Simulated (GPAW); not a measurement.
# SiC with and without local fields

Moissanite (SiC) in the hexagonal space group P6₃mc, with a = 3.076 Å and c = 5.048 Å. GPAW computed the response with PBE, in the random-phase approximation with local fields, on a mesh of 12 × 12 × 6 k-points, with Lorentzian lines of 0.20 eV full width, widened afterwards by a Gaussian of 0.50 eV to dampen the ripples of the k-mesh. The field points across the optic axis.

An outer field makes the electrons answer unevenly within the cell, and that unevenness acts back on them. Leaving it out gives the dashed curve.

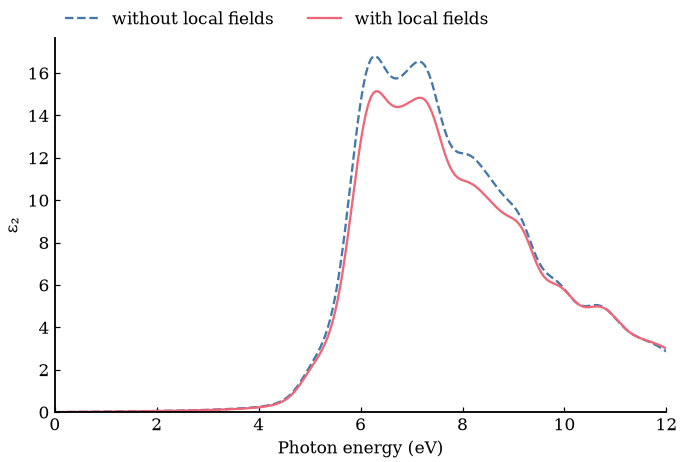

Local fields take the electrons' dielectric constant ε∞ from 7.02 to 6.61, a change of −5.8 %. Over the range shown they shrink the area under ε₂ by 8 %. The tallest peak of ε₂ stays near 6.3 eV while its height goes from 16.8 to 15.1.

Small bumps, above all near the onset, can be left over from the k-mesh. The attraction between electron and hole is left out; it would move strength to lower energies. The smallest gap of all, 2.32 eV on the mesh, is indirect; the weak absorption that sets in there needs phonons and is missing here. PBE as a rule gives too small gaps, so direct absorption probably starts at a higher energy in the real crystal. SiC occurs in many stackings of the same layers; this is one of them.

Measured cost of this study's runs, whether or not they are used above (GPAW, PBE, SiC, 4 atoms, cutoff 500 eV), all on 1 thread of Arm Neoverse V1, shared host:

| run | k-mesh | local-field cutoff | wall time |
| --- | --- | --- | --- |
| SCF | 8×8×5 | – | 9.1 s |
| states at fixed density | 12×12×6 | – | 67 s |
| dielectric function | 12×12×6 | 60 eV | 8.1 s |

Each time is that of one step. Some steps read the files of earlier runs, which need not all be listed here.
